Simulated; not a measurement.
# Charge states of V_O in Al₂O₃

An O vacancy (V_O) in Al₂O₃ (R3̄c), in a supercell of 90 atoms. The energies are PBEsol results of an electronic-structure code. Zero on the horizontal axis is the valence edge.

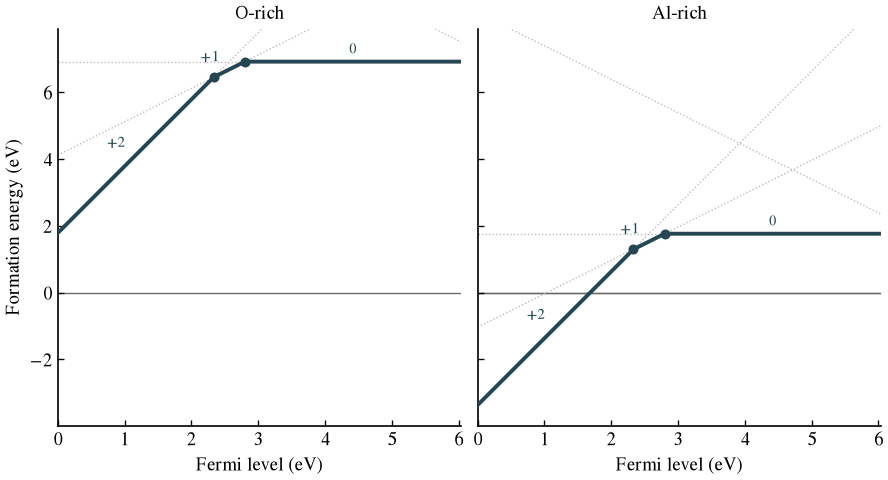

As the Fermi level rises through the gap, the lowest state goes +2 → +1 → 0. The transition levels are ε(+2/+1) = 2.33 eV and ε(+1/0) = 2.80 eV above the valence edge. Going from O-rich to Al-rich conditions lowers all formation energies by 5.16 eV and leaves the transition levels where they are. Dotted lines continue the other charge states. Under Al-rich conditions the energy falls below zero for some positions of the Fermi level, where the crystal would take up the defect by itself. Each limit is set by that element alone; where another compound of these elements is stable, the true range is narrower. Charge states from +2 to −1 were run. Charged states carry corrections for the periodic images and the potential's zero, of up to 0.53 eV. The gap of 6.04 eV is that of PBEsol, which is as a rule too small; with a hybrid functional levels can move by an eV or more too.

Unless a measurement is named, the values are calculated.

Wall times in the study that this comes from, which may hold more runs than are used here, all on 4 threads of Arm Neoverse V1, shared host:

| run | level | formula | atoms | charge | k-mesh | cutoff | runs | wall time |
| --- | --- | --- | --- | --- | --- | --- | --- | --- |
| relaxation of atoms | PBEsol, spin-polarised | Al36O53 | 89 | -1 | 1×1×1 | 420 eV | 1 | 3.7 min |
| relaxation of atoms | PBEsol | Al36O53 | 89 | 0 | 1×1×1 | 420 eV | 1 | 68 s |
| relaxation of atoms | PBEsol, spin-polarised | Al36O53 | 89 | +1 | 1×1×1 | 420 eV | 1 | 1.8 min |
| relaxation of atoms | PBEsol | Al36O53 | 89 | +2 | 1×1×1 | 420 eV | 1 | 66 s |
| relaxation of atoms | PBEsol | Al2O3 | 90 | 0 | 1×1×1 | 420 eV | 1 | 22 s |
| SCF and bands | PBEsol | Al2O3 | 10 | 0 | 7×7×7 | 420 eV | 2 | 9.3 to 9.4 s each |
| SCF and fields at the nuclei, from a saved state | PBEsol, spin-polarised | Al36O53 | 89 | -1 | 2×2×2 | 420 eV | 1 | 3.2 min |
| SCF, from a saved state | PBEsol | Al36O53 | 89 | 0 | 2×2×2 | 420 eV | 4 | 71 to 88 s each |
| SCF and fields at the nuclei, from a saved state | PBEsol, spin-polarised | Al36O53 | 89 | +1 | 2×2×2 | 420 eV | 1 | 3 min |
| SCF, from a saved state | PBEsol | Al36O53 | 89 | +2 | 2×2×2 | 420 eV | 1 | 82 s |
| SCF | PBEsol | Al2O3 | 90 | 0 | 2×2×2 | 420 eV | 1 | 33 s |
| place-levels (post-processing) | PBEsol | Al36O53 | 89 | 0 | – | – | 1 | 0.63 s |

Each time is that of one step. Some steps read the files of earlier runs, which need not all be listed here.
